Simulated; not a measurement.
# How the lattice of LaMg takes up heat

LaMg (space group Pm3̄m, No. 221); a = 3.908 Å. The phonons behind the curve were computed with PBEsol by linear response on a 4 × 4 × 4 mesh of wavevectors (a plane-wave cutoff of 420 eV and 12 × 12 × 12 k-points), at the computed lattice constants.

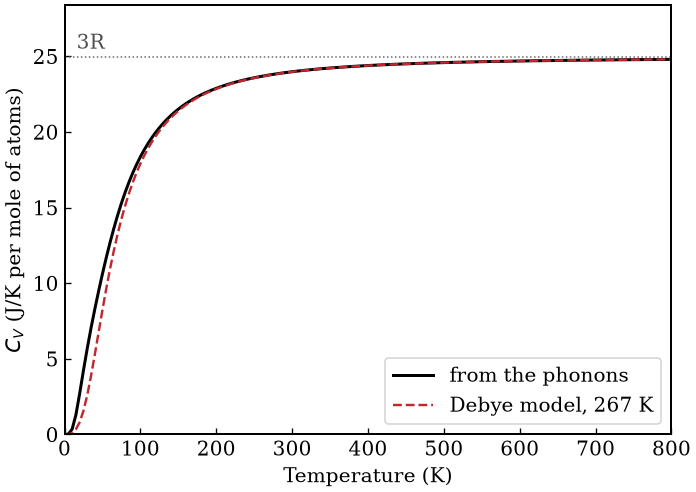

At 300 K the heat capacity is 24.0 J/K per mole of atoms, 96 % of the classical 3R = 24.9. It passes half of the classical value at 59 K. The highest phonon frequency is 204 cm⁻¹, which corresponds to 294 K: far below that temperature the stiffest modes are hardly excited. The dashed line is a Debye model with 267 K, taken from the second moment of the spectrum. It departs most near 35 K, where it is 3.2 J/K lower than the sum over the computed modes. The calculation is harmonic and at constant volume, so a measured heat capacity at constant pressure lies somewhat higher at high temperature.

Measured cost: 7.9 min on 4 threads of Intel Xeon Platinum 8488C (Sapphire Rapids), shared host (DFPT phonons, PBEsol, LaMg, 2 atoms, k-mesh 12×12×12, cutoff 420 eV, q-mesh 4×4×4).
